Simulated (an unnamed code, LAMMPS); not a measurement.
# Molecular dynamics of amorphous Hg19Zn14Se13S20 (66 atoms)

How do the atoms of amorphous Hg19Zn14Se13S20 (66 atoms) move, and what local order do they keep?

Program: the unnamed code. Level of theory: Kohn-Sham DFT, PBEsol, PAW (set soft_2), plane waves. Results are calculated unless marked as measured.

## (1) The structure

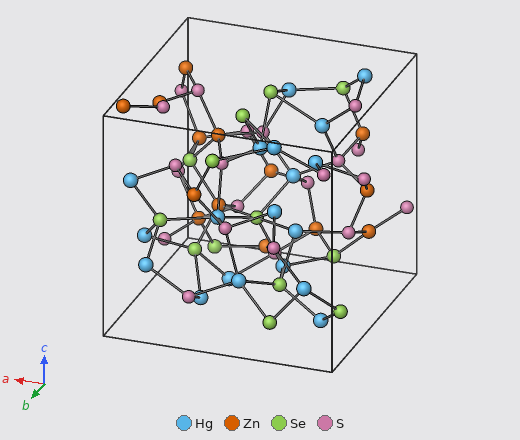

The starting structure, seen from a free direction (mercury blue, zinc orange, selenium green, sulfur pink). Some periodic images of atoms are drawn too.

The cell holds 66 atoms: 19 Hg, 14 Zn, 13 Se and 20 S. Its edges and angles: a = 11.733 Å, b = 11.733 Å, c = 11.733 Å, α = 90.0°, β = 90.0°, γ = 90.0°. 66 atoms (19 Hg, 14 Zn, 13 Se, 20 S) placed at random at 6.57 g/cm³, melted at 2500 K for 10 ps at fixed volume with the Stillinger-Weber II-VI potential (Zhou et al., Phys. Rev. B 88, 085309 (2013)). Quenched from 2500 K to 100 K at 25 K/ps and fixed volume, held 5 ps.

What the set-up can't give: The quench rate of 25 K/ps is orders of magnitude faster than experiment, which tends to freeze in extra defects. The starting topology of bonds comes from the classical model. Only the Γ point is sampled, in a cell whose shortest periodic width is 12 Å. No spin–orbit coupling is included, so levels derived from the heavy atoms are approximate.

## (2) Making the structure

A classical potential makes the cell.

This step: classical MD, Stillinger-Weber II-VI potential (Zhou et al., Phys. Rev. B 88, 085309 (2013)) (LAMMPS 22 Jul 2025 - Update 4).

in.lmp

```
# melt-quench of Hg19Zn14Se13S20
units metal
atom_style atomic
boundary p p p
region box block 0 11.7329 0 11.7329 0 11.7329
create_box 4 box
mass 1 200.5920   # Hg
mass 2 65.3800   # Zn
mass 3 78.9710   # Se
mass 4 32.0600   # S
create_atoms 1 random 19 713341 NULL overlap 2.09 maxtry 2000
create_atoms 2 random 14 713348 NULL overlap 2.09 maxtry 2000
create_atoms 3 random 13 713355 NULL overlap 2.09 maxtry 2000
create_atoms 4 random 20 713362 NULL overlap 2.09 maxtry 2000
pair_style sw
pair_coeff * * CdTeZnSeHgS0.sw Hg Zn Se S
neigh_modify delay 0 every 1 check yes
thermo_style custom step time temp pe press density
thermo_modify norm yes
timestep 0.001
thermo 100
min_style cg
minimize 1e-4 1e-4 200 2000
reset_timestep 0
velocity all create 2500 713342 mom yes dist gaussian
fix lim all nve/limit 0.05
fix lan all langevin 2500 2500 0.1 713343 zero yes
thermo 500
run 1000 post no
unfix lim
unfix lan
thermo 1666
fix md all nvt temp 2500 2500 0.1
run 10000 post no
unfix md
thermo 9600
fix md all nvt temp 2500 100 0.1
run 96000 post no
unfix md
thermo 2500
fix md all nvt temp 100 100 0.1
run 5000 post no
unfix md
write_dump all custom glass.dump id type xs ys zs modify sort id
```

Launch:

```sh
lmp -in in.lmp -log none -nocite
```

Numbers of over 12 decimals in the logs are rounded to 6 here.

The log of the run:

```text
LAMMPS (22 Jul 2025 - Update 4)
Created orthogonal box = (0 0 0) to (11.7329 11.7329 11.7329)
Created 19 atoms
Created 14 atoms
Created 13 atoms
Created 20 atoms
   Step          Time           Temp          PotEng         Press         Density
         0   0              0              0.62263604     447781.74      6.5740369
       100   0.1            0             -1.918313       920.0363       6.5740369
       123   0.123          0             -1.9320027      4073.3027      6.5740369
123 steps with 66 atoms
Minimization stats:
  Stopping criterion = energy tolerance
  Energy initial, next-to-last, final =
[... 15 lines left out ...]
[... 2 lines left out ...]
10000 steps with 66 atoms
   Step          Time           Temp          PotEng         Press         Density
[... 12 lines left out ...]
96000 steps with 66 atoms
   Step          Time           Temp          PotEng         Press         Density
    107000   107            104.66297     -2.104092       4441.4905      6.5740369
    107500   107.5          97.434456     -2.1018275      4366.6423      6.5740369
    110000   110            104.77817     -2.1041938      6631.2373      6.5740369
    112000   112            107.34065     -2.102775       2357.2807      6.5740369
5000 steps with 66 atoms
```

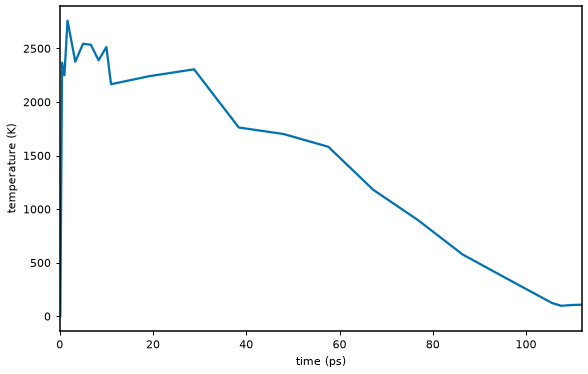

Temperature against time.

## (3) Dynamics started at 400 K

A Nosé–Hoover thermostat steers the temperature while disturbing the dynamics little. The time step is 2.0 fs.

input.yaml

```yaml
crystal:
  lattice:
    - [11.7329, 0.0, 0.0]
    - [0.0, 11.7329, 0.0]
    - [0.0, 0.0, 11.7329]
  atoms:
    - { symbol: Hg, position: [0.1397, 0.95529, 0.33729] }
    - { symbol: Hg, position: [0.32593, 0.79877, 0.58557] }
    - { symbol: Hg, position: [0.46406, 0.84825, 0.27213] }
    - { symbol: Hg, position: [0.45994, 0.60561, 0.76854] }
    - { symbol: Hg, position: [0.47783, 0.2171, 0.85434] }
    - { symbol: Hg, position: [0.19197, 0.67657, 0.77633] }
    - { symbol: Hg, position: [0.17467, 0.66238, 0.05658] }
    - { symbol: Hg, position: [0.2897, 0.90223, 0.9291] }
    - { symbol: Hg, position: [0.95844, 0.78982, 0.62027] }
    - { symbol: Hg, position: [0.41962, 0.44464, 0.16622] }
    - { symbol: Hg, position: [0.13885, 0.23736, 0.98274] }
    - { symbol: Hg, position: [0.2596, 0.41366, 0.81583] }
    - { symbol: Hg, position: [0.4236, 0.31287, 0.51643] }
    - { symbol: Hg, position: [0.68304, 0.36822, 0.03158] }
    - { symbol: Hg, position: [0.6866, 0.69626, 0.09114] }
    - { symbol: Hg, position: [0.30885, 0.59637, 0.41036] }
    - { symbol: Hg, position: [0.62438, 0.66519, 0.45292] }
    - { symbol: Hg, position: [0.96378, 0.61028, 0.28995] }
    - { symbol: Hg, position: [0.8444, 0.91832, 0.3129] }
    - { symbol: Zn, position: [0.63098, 0.92577, 0.66998] }
    - { symbol: Zn, position: [0.93501, 0.20055, 0.8719] }
    - { symbol: Zn, position: [0.92322, 0.5407, 0.86817] }
    - { symbol: Zn, position: [0.96215, 0.86734, 0.99148] }
    - { symbol: Zn, position: [0.89668, 0.14473, 0.53508] }
    - { symbol: Zn, position: [0.09727, 0.30257, 0.31275] }
    - { symbol: Zn, position: [0.18723, 0.13095, 0.66511] }
    - { symbol: Zn, position: [0.65364, 0.01742, 0.02742] }
    - { symbol: Zn, position: [0.72178, 0.39393, 0.68802] }
    - { symbol: Zn, position: [0.05563, 0.43453, 0.56548] }
    - { symbol: Zn, position: [0.38897, 0.13873, 0.20417] }
    - { symbol: Zn, position: [0.8901, 0.16981, 0.18329] }
    - { symbol: Zn, position: [0.727, 0.37461, 0.36129] }
    - { symbol: Zn, position: [0.6175, 0.05038, 0.39028] }
    - { symbol: Se, position: [0.861, 0.35188, 0.53398] }
    - { symbol: Se, position: [0.52794, 0.4625, 0.37614] }
    - { symbol: Se, position: [0.2904, 0.95141, 0.15701] }
    - { symbol: Se, position: [0.25467, 0.28974, 0.16928] }
    - { symbol: Se, position: [0.78873, 0.4897, 0.20169] }
    - { symbol: Se, position: [0.03537, 0.80449, 0.18265] }
    - { symbol: Se, position: [0.5357, 0.96588, 0.85629] }
    - { symbol: Se, position: [0.86208, 0.05696, 0.00918] }
    - { symbol: Se, position: [0.85134, 0.73183, 0.43229] }
    - { symbol: Se, position: [0.49255, 0.72526, 0.96154] }
    - { symbol: Se, position: [0.47705, 0.43526, 0.94284] }
    - { symbol: Se, position: [0.35564, 0.65819, 0.18747] }
    - { symbol: Se, position: [0.27692, 0.11912, 0.85248] }
    - { symbol: S, position: [0.70747, 0.08788, 0.57242] }
    - { symbol: S, position: [0.7648, 0.7827, 0.71698] }
    - { symbol: S, position: [0.11534, 0.49168, 0.38893] }
    - { symbol: S, position: [0.52174, 0.85348, 0.50317] }
    - { symbol: S, position: [0.5537, 0.17867, 0.08498] }
    - { symbol: S, position: [0.25639, 0.99782, 0.52169] }
    - { symbol: S, position: [0.66433, 0.89819, 0.18827] }
    - { symbol: S, position: [0.99552, 0.08925, 0.7086] }
    - { symbol: S, position: [0.08321, 0.87367, 0.82677] }
    - { symbol: S, position: [0.99785, 0.12025, 0.35714] }
    - { symbol: S, position: [0.57343, 0.2665, 0.66895] }
    - { symbol: S, position: [0.81937, 0.37021, 0.86467] }
    - { symbol: S, position: [0.08973, 0.48229, 0.96468] }
    - { symbol: S, position: [0.63878, 0.57615, 0.65544] }
    - { symbol: S, position: [0.71161, 0.19396, 0.27711] }
    - { symbol: S, position: [0.42946, 0.12754, 0.40214] }
    - { symbol: S, position: [0.84388, 0.7149, 0.93897] }
    - { symbol: S, position: [0.01243, 0.58789, 0.69172] }
    - { symbol: S, position: [0.22223, 0.32352, 0.62262] }
    - { symbol: S, position: [0.9689, 0.3601, 0.16142] }
kpoints:
  mp_grid: { grid: [1, 1, 1] }
hamiltonian:
  xc: pbesol
scf:
  occupations: { method: gaussian, width: 0.05 }
output:
  forces: true
md:
  timestep: 2.0
  n_steps: 56
  ensemble: nvt_nose_hoover
  temperature: 400
  initial_velocities: maxwell_boltzmann
  seed: 5804
```

Launch:

```sh
dft run input.yaml --threads 4 --pin off --max-ram 8192MiB --backend cpu --events-out ev --progress --plain --runs-dir out
```

The log of the run:

```text
Warning: md: disabling space-group detection — thermal motion breaks the input geometry's symmetry, so no spatial operation reduces the k-mesh or symmetrises the density; time reversal is kept, so that k and −k are solved as one point where they differ and the mesh holds both, and exact exchange and, on two spinor components, a DFT+U term hold to it where the run has them: [...]
Engine: dft, aarch64-unknown-linux-gnu
Pseudopotentials: kind: paw
Pseudopotential: Hg, paw, valence charge 20, recommended cutoff 420 eV (normal), Hg.paw
Pseudopotential: Zn, paw, valence charge 12, recommended cutoff 420 eV (normal), Zn.paw
Pseudopotential: Se, paw, valence charge 16, recommended cutoff 420 eV (normal), Se.paw
Pseudopotential: S, paw, valence charge 6, recommended cutoff 420 eV (normal), S.paw
Functional definition: PBEsol
  exchange = pbesol_x
  correlation = pbesol_c
Crystal: 66 atoms, lattice volume = 1615.162 Å³
Basis set: ecut = 420 eV, 31463 PW (Γ), exchange–correlation on 160×160×160 points (8 copies of the dense FFT grid, shifted against one another)
Bands: 526, of which v1, the nominal top of the filled ones, is band 438 counted from 1 (437 counted from 0)
Symmetry: 1 space group operations
k-points: 1
Non-local potential: Hg, projectors of the file, l = 0: 3, l = 1: 2, l = 2: 2, l = 3: 1
Non-local potential: Zn, projectors of the file, l = 0: 2, l = 1: 2, l = 2: 3, l = 3: 1
Non-local potential: Se, projectors of the file, l = 0: 2, l = 1: 2, l = 2: 3, l = 3: 1
Non-local potential: S, projectors of the file, l = 0: 2, l = 1: 2, l = 2: 2
PAW form: soft (Blöchl's): semilocal exchange-correlation on the pseudo side does not see the compensation charge
PAW frozen core: Hg, regenerated for the run's functional, and the local potential with it (the file was generated under x = pbe(κ = 0.804, μ = 0.219515), c = pbe(β = 0.066725))
PAW frozen core: Zn, regenerated for the run's functional, and the local potential with it (the file was generated under x = pbe(κ = 0.804, μ = 0.219515), c = pbe(β = 0.066725))
PAW frozen core: Se, regenerated for the run's functional, and the local potential with it (the file was generated under x = pbe(κ = 0.804, μ = 0.219515), c = pbe(β = 0.066725))
PAW frozen core: S, regenerated for the run's functional, and the local potential with it (the file was generated under x = pbe(κ = 0.804, μ = 0.219515), c = pbe(β = 0.066725))
PAW one-centre angular grid: Hg, 590 points (default); XC on 64 Gauss nodes
PAW one-centre angular grid: Zn, 590 points (default); XC on 64 Gauss nodes
PAW one-centre angular grid: Se, 590 points (default); XC on 64 Gauss nodes
PAW one-centre angular grid: S, 110 points (default); XC on 64 Gauss nodes
Initial density: superposition of atomic densities (neutral atoms: chi_scale 0, normalization atom), corrected by the library's trained network
Initial wavefunctions: pseudopotential atomic-orbital guess
Functional: x = pbesol(κ = 0.804, μ = 0.123457), c = pbesol(β = 0.046)
SCF iter   1: F=—  HF=-393846.154581 eV  |F-HF|=—  |Δ(HF+E_count)|=         —  Δρ=6.33e-3  dr2=1.30e0  ethr=1.77e-3  ⟨swp⟩=6.0  Hψ=1867  notcnv=0  defer=17
preconditioner: auto → Resta (q_TF=auto, 2.464 Å⁻¹)  ε∞=6.1  [insulator: Δε(μ)=0.214 eV  Ē_g=10.001 eV  σ=0.050 eV  W_gap=1.00  n_scr=436 (ndim 8)  ℏωp=22.5 eV  f_vac=0.092  D(μ)=0.56/eV (n_scr^D=0)  ε∞_Penn≈6.1]
SCF iter   2: F=—  HF=-393845.956370 eV  |F-HF|=—  |Δ(HF+E_count)|=   1.98e-1  Δρ=3.16e-3  dr2=4.40e-1  ethr=1.49e-4  ⟨swp⟩=2.0  Hψ=621  notcnv=0  defer=78
preconditioner: auto → LDOS  [insulator: Δε(μ)=0.079 eV  Ē_g=10.019 eV  σ=0.050 eV  W_gap=0.73  n_scr=436 (ndim 8)  ℏωp=22.5 eV  f_vac=0.090  D(μ)=24.88/eV (n_scr^D=122)  ε∞_Penn≈6.1  β→1.0]
SCF iter   3: F=—  HF=-393845.913664 eV  |F-HF|=—  |Δ(HF+E_count)|=   4.27e-2  Δρ=1.26e-3  dr2=4.12e-2  ethr=5.02e-5  ⟨swp⟩=2.0  Hψ=734  notcnv=0  defer=78
SCF iter   4: F=—  HF=-393845.908812 eV  |F-HF|=—  |Δ(HF+E_count)|=   4.85e-3  Δρ=5.13e-4  dr2=7.80e-3  ethr=4.70e-6  ⟨swp⟩=2.0  Hψ=740  notcnv=0  defer=78
SCF iter   5: F=—  HF=-393845.908294 eV  |F-HF|=—  |Δ(HF+E_count)|=   5.17e-4  Δρ=2.50e-4  dr2=1.99e-3  ethr=8.90e-7  ⟨swp⟩=2.0  Hψ=713  notcnv=0  defer=78
SCF iter   6: F=—  HF=-393845.908128 eV  |F-HF|=—  |Δ(HF+E_count)|=   1.66e-4  Δρ=1.21e-4  dr2=3.30e-4  ethr=2.27e-7  ⟨swp⟩=2.0  Hψ=713  notcnv=0  defer=78
SCF iter   7: F=—  HF=-393845.907825 eV  |F-HF|=—  |Δ(HF+E_count)|=   3.03e-4  Δρ=4.55e-5  dr2=5.99e-5  ethr=3.77e-8  ⟨swp⟩=2.0  Hψ=713  notcnv=0  defer=78
SCF iter   8: F=—  HF=-393845.907495 eV  |F-HF|=—  |Δ(HF+E_count)|=   3.30e-4  Δρ=2.21e-5  dr2=1.68e-5  ethr=6.84e-9  ⟨swp⟩=2.0  Hψ=791  notcnv=0  defer=78
SCF iter   9: F=—  HF=-393845.907494 eV  |F-HF|=—  |Δ(HF+E_count)|=   1.70e-6  Δρ=1.21e-5  dr2=5.05e-6  ethr=1.92e-9  ⟨swp⟩=2.0  Hψ=711  notcnv=0  defer=78
SCF iter  10: F=—  HF=-393845.907493 eV  |F-HF|=—  |Δ(HF+E_count)|=   6.66e-7  Δρ=7.11e-6  dr2=1.56e-6  ethr=5.76e-10  ⟨swp⟩=2.0  Hψ=724  notcnv=0  defer=78
SCF iter  11: F=—  HF=-393845.907493 eV  |F-HF|=—  |Δ(HF+E_count)|=   2.41e-7  Δρ=4.17e-6  dr2=5.16e-7  ethr=1.78e-10  ⟨swp⟩=2.0  Hψ=711  notcnv=0  defer=78
SCF iter  12: F=—  HF=-393845.907493 eV  |F-HF|=—  |Δ(HF+E_count)|=   5.99e-8  Δρ=1.78e-6  dr2=1.06e-7  ethr=5.89e-11  ⟨swp⟩=2.0  Hψ=724  notcnv=0  defer=78
[...]
md step     6: t =    12.00 fs  T =   390.3 K  F+E_penalty+E_count = -393845.82527534 eV  E_kin = 3.278936 eV  conserved = -393842.54664117 eV  (3 SCF iters)
md step     7: t =    14.00 fs  T =   388.1 K  F+E_penalty+E_count = -393845.80689454 eV  E_kin = 3.260816 eV  conserved = -393842.54657907 eV  (3 SCF iters)
md step     8: t =    16.00 fs  T =   386.1 K  F+E_penalty+E_count = -393845.78930575 eV  E_kin = 3.243578 eV  conserved = -393842.54650463 eV  (3 SCF iters)
md step     9: t =    18.00 fs  T =   384.3 K  F+E_penalty+E_count = -393845.77381843 eV  E_kin = 3.228539 eV  conserved = -393842.54642163 eV  (3 SCF iters)
md step    10: t =    20.00 fs  T =   382.9 K  F+E_penalty+E_count = -393845.76189108 eV  E_kin = 3.217166 eV  conserved = -393842.54633443 eV  (9 SCF iters)
md step    11: t =    22.00 fs  T =   382.2 K  F+E_penalty+E_count = -393845.75504146 eV  E_kin = 3.210977 eV  conserved = -393842.54624996 eV  (4 SCF iters)
md step    12: t =    24.00 fs  T =   382.2 K  F+E_penalty+E_count = -393845.75473738 eV  E_kin = 3.211440 eV  conserved = -393842.54617597 eV  (4 SCF iters)
md step    13: t =    26.00 fs  T =   383.2 K  F+E_penalty+E_count = -393845.76228204 eV  E_kin = 3.219854 eV  conserved = -393842.54611849 eV  (3 SCF iters)
md step    14: t =    28.00 fs  T =   385.3 K  F+E_penalty+E_count = -393845.77870928 eV  E_kin = 3.237243 eV  conserved = -393842.54608306 eV  (3 SCF iters)
md step    15: t =    30.00 fs  T =   388.5 K  F+E_penalty+E_count = -393845.80469957 eV  E_kin = 3.264277 eV  conserved = -393842.54607288 eV  (3 SCF iters)
md step    16: t =    32.00 fs  T =   392.9 K  F+E_penalty+E_count = -393845.84052133 eV  E_kin = 3.301208 eV  conserved = -393842.54608888 eV  (4 SCF iters)
md step    17: t =    34.00 fs  T =   398.5 K  F+E_penalty+E_count = -393845.88600582 eV  E_kin = 3.347843 eV  conserved = -393842.54613141 eV  (4 SCF iters)
md step    18: t =    36.00 fs  T =   405.1 K  F+E_penalty+E_count = -393845.94056342 eV  E_kin = 3.403563 eV  conserved = -393842.54619809 eV  (3 SCF iters)
md step    19: t =    38.00 fs  T =   412.7 K  F+E_penalty+E_count = -393846.00324094 eV  E_kin = 3.467381 eV  conserved = -393842.54628241 eV  (4 SCF iters)
md step    20: t =    40.00 fs  T =   421.1 K  F+E_penalty+E_count = -393846.07280866 eV  E_kin = 3.538023 eV  conserved = -393842.54637630 eV  (9 SCF iters)
md step    21: t =    42.00 fs  T =   430.1 K  F+E_penalty+E_count = -393846.14786051 eV  E_kin = 3.614026 eV  conserved = -393842.54647466 eV  (5 SCF iters)
md step    22: t =    44.00 fs  T =   439.6 K  F+E_penalty+E_count = -393846.22690816 eV  E_kin = 3.693837 eV  conserved = -393842.54657323 eV  (3 SCF iters)
md step    23: t =    46.00 fs  T =   449.4 K  F+E_penalty+E_count = -393846.30845544 eV  E_kin = 3.775878 eV  conserved = -393842.54666914 eV  (4 SCF iters)
[...]
md step    49: t =    98.00 fs  T =   515.8 K  F+E_penalty+E_count = -393847.23411174 eV  E_kin = 4.333962 eV  conserved = -393842.54639236 eV  (6 SCF iters)
md step    50: t =   100.00 fs  T =   509.6 K  F+E_penalty+E_count = -393847.21295604 eV  E_kin = 4.281382 eV  conserved = -393842.54525571 eV  (12 SCF iters)
md step    51: t =   102.00 fs  T =   509.5 K  F+E_penalty+E_count = -393847.24615052 eV  E_kin = 4.281154 eV  conserved = -393842.54528556 eV  (5 SCF iters)
md step    52: t =   104.00 fs  T =   515.7 K  F+E_penalty+E_count = -393847.33359150 eV  E_kin = 4.332791 eV  conserved = -393842.54654254 eV  (5 SCF iters)
md step    53: t =   106.00 fs  T =   525.8 K  F+E_penalty+E_count = -393847.45642229 eV  E_kin = 4.417765 eV  conserved = -393842.54838333 eV  (6 SCF iters)
md step    54: t =   108.00 fs  T =   536.6 K  F+E_penalty+E_count = -393847.58638439 eV  E_kin = 4.508469 eV  conserved = -393842.54998978 eV  (6 SCF iters)
md step    55: t =   110.00 fs  T =   545.1 K  F+E_penalty+E_count = -393847.69791348 eV  E_kin = 4.579867 eV  conserved = -393842.55089075 eV  (5 SCF iters)
md step    56: t =   112.00 fs  T =   549.5 K  F+E_penalty+E_count = -393847.77550161 eV  E_kin = 4.616746 eV  conserved = -393842.55106630 eV  (12 SCF iters)
SCF converged after 12 iterations
Free energy (F): -393847.775502 eV
Harris-Foulkes:  -393847.775502 eV  (|F-HF|=1.27e-8)
Internal energy: -393847.738659 eV  (E = F + TS)
E sigma→0 (E₀):  -393847.757080 eV
Entropy (-TS):   -0.036842 eV (-0.558 meV/atom)
Fermi energy:    7.379916 eV
--- Per-component energies (eV) ---
  E_band       = -14683.293036
  E_kinetic    = 16942.517805
  E_local      = -134232.736650  (includes V_loc(G=0)·N_el)
  E_nonlocal   = 2953.441625
  E_hartree    = 59792.744121
  E_xc         = -9291.995482
  E_vxc        = -8685.596909  (∫ρ·V_xc dr)
  E_paw        = -247254.167050  (= ΣΔE_a)
  E_vpaw       = -11246.417630  (= ΣTr[D̂ρ^β])
  E_aug_tail   = 0.004313  (compensation charges beyond the density's cutoff)
  E_ewald      = -82789.303527
  E_core_change = 31.756185  (= ΣΔE_core)
  E_smearing   = -0.036842  (= −TS)
  E_closure    = -0.000000  (closes the sum)
  Σ components = -393847.775502   (vs F -393847.775502, Δ=0.00e0)
--- Forces (eV/Å), atoms counted from 1 ---
  atom   1  Hg    -0.51028147     0.19379158    -0.14166240
  atom   2  Hg     0.60152704     1.41763870     0.97485904
  atom   3  Hg     0.44459726     0.41999913     0.00661437
  atom   4  Hg    -0.01934424     0.58297914     0.08059506
  atom   5  Hg    -0.69794516     0.02199042     0.00220633
  atom   6  Hg    -0.59248083    -0.34282409     0.53774758
  atom   7  Hg     0.57662844     0.30310531     0.53662513
  atom   8  Hg    -0.97097721     0.46273097    -0.30520813
  atom   9  Hg    -0.01834946    -0.05101695    -0.21091552
  atom  10  Hg     0.01359443     0.15794880     0.20815629
  atom  11  Hg     0.26094821     0.14173086     0.12818815
  atom  12  Hg     0.25254868    -0.37549767    -0.10553935
  atom  13  Hg     0.09534843    -0.01474564     0.36515717
  atom  14  Hg     0.38422046     0.30891006     0.09664229
[...]
atom  65  S     -0.28572561    -0.03774773    -0.71407212
  atom  66  S     -0.16822685    -0.78845015     0.41674652
  max |Σ_I F_I| component: 3.31e-5 eV/Å
--- MD trajectory: 56 steps, t = 0.0 → 112.0 fs ---
  final state: T = 549.5 K   F+E_penalty+E_count = -393847.77550161 eV   E_kin = 4.616746 eV
  conserved energy: peak-to-peak 5.811e-3 eV (8.804e-5 eV/atom) over 112.0 fs
```

Wall time 13 min (4 threads of Arm Neoverse V2, shared host); peak memory 2.7 GiB; 52 min of CPU time.

Reading the cycles: dr2 is the Hartree energy of the density residual (eV), the measure of convergence; HF is the Harris–Foulkes estimate of the energy, which meets the free energy F at convergence.

The program notes that it switched symmetry off.

(Continued in part 2 of 3.)

[Logs are printed without paths, hosts, clocks, repeated set-up lines and the standing remarks that a program may print on its own settings, such as how far it seeks lower states.]

[Hosts, paths, dates, database ids (printed as entryN), source tags and the programs' standing remarks are cut or masked in the printed files.]
